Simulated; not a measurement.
# The refractive index n and extinction coefficient k of La₂O₃

La₂O₃ in the trigonal space group P3̄m1, a = 3.931 Å and c = 6.112 Å. The run used LDA, from independent transitions between the bands, on a mesh of 6 × 6 × 4 k-points, with Gaussian lines of 0.17 eV full width. The curves follow from the dielectric function for the field along the optic axis.

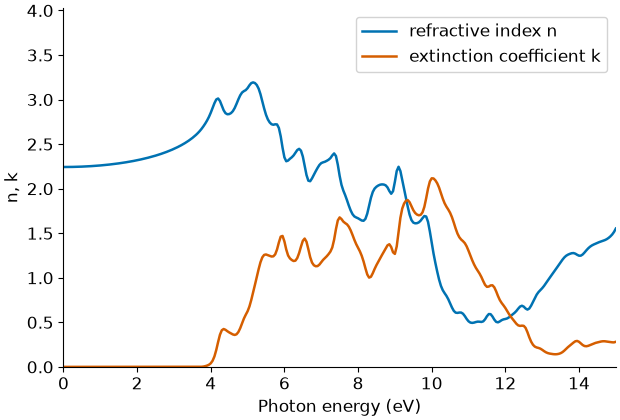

Far below the gap n is 2.24, and at 3 eV it has grown to 2.45. The smallest vertical gap on the mesh is 3.82 eV. k, which sets how fast the wave dies away, is largest at 10.0 eV (2.12). Past its maximum n falls steeply while k is large: the anomalous dispersion of a strong absorption band.

Weak waves in the curves can still stem from the k-mesh. Excitons, which would raise the index near the gap, are left out. Local fields are left out too. Since LDA tends to underestimate gaps, a measured index is probably lower.

Values given without a source come from calculations.

Run time: 33 s on 4 threads of Arm Neoverse V1, shared host (SCF and optical response, LDA, La2O3, 5 atoms, k-mesh 7×7×4, cutoff 420 eV, dense mesh 6×6×4).
